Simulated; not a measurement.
Input

```
crystal:
  lattice:
    - [6.107, -1.51855, 0.0]
    - [6.107, 1.51855, 0.0]
    - [-1.3859888959, 0.0, 5.630008738]
  atoms:
    - { symbol: Ga, position: [0.0905, 0.0905, 0.7946] }
    - { symbol: Ga, position: [0.9095, 0.9095, 0.2054] }
    - { symbol: Ga, position: [0.65866, 0.65866, 0.31402] }
    - { symbol: Ga, position: [0.34134, 0.34134, 0.68598] }
    - { symbol: O, position: [0.1645, 0.1645, 0.1098] }
    - { symbol: O, position: [0.8355, 0.8355, 0.8902] }
    - { symbol: O, position: [0.1733, 0.1733, 0.5632] }
    - { symbol: O, position: [0.8267, 0.8267, 0.4368] }
    - { symbol: O, position: [0.4959, 0.4959, 0.2566] }
    - { symbol: O, position: [0.5041, 0.5041, 0.7434] }
scf:
  occupations: { method: fixed }
output:
  forces: false
  stress: false
  eigenvalues: true
  optics:
    e_range: [0, 12]
    de: 0.04
    sigma: 0.06
    bands: { spectra_wanted_up_to: 12 }
    nscf_kmesh: { grid: [14, 14, 12] }
  write_density: true
  write_potential: true
  elf: true
  volumetric_format: npy
kpoints:
  mp_grid: { grid: [6, 6, 5] }
```

Run with:

```sh
dft run input.yaml --threads 4 --pin off --max-ram 16384MiB --backend cpu --events-out ev --progress --plain --runs-dir out
```

Below, planes, directions and counts refer to the conventional cell (a = 12.21 Å, b = 3.04 Å, c = 5.80 Å, α = 90.00°, β = 103.83°, γ = 90.00°).

Space group C2/m.

Method: DFT PBE, scalar-relativistic, plane waves, PAW.

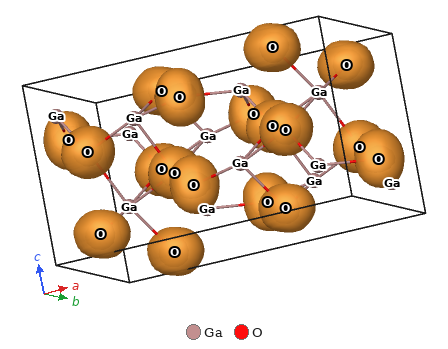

Ga2O3. Isosurface of the ELF at 0.75 (orange), seen at an oblique angle. Core shells and regions of very low density are left out. Sticks mark near contacts.

Core electrons are frozen (PAW), and the valence fields are smoothed inside the atomic spheres.

### Identify the bonds, lone pairs and shells in this picture.

The ELF exceeds this value in twelve regions wrapped around O (the valence shell of each), counted in one cell of 20 atoms. Any copies at cell faces, edges or corners count once.

Values along the shortest contacts:
Ga–O (1.83 Å): the ELF peaks at about 0.80 in the valence shell of O, 0.6 Å from its nucleus, and is about 0.40 at the midpoint. Ga–O (1.94 Å): the ELF peaks at about 0.85 in the valence shell of O, 0.6 Å from its nucleus, and is about 0.35 at the midpoint.

The PBE single point behind this (10 atoms in its input) needed 4.5 min on 4 threads of Intel Xeon 6975P-C (Granite Rapids), with a peak memory of 7.8 GiB. The host was shared with other jobs. The program was a development build.
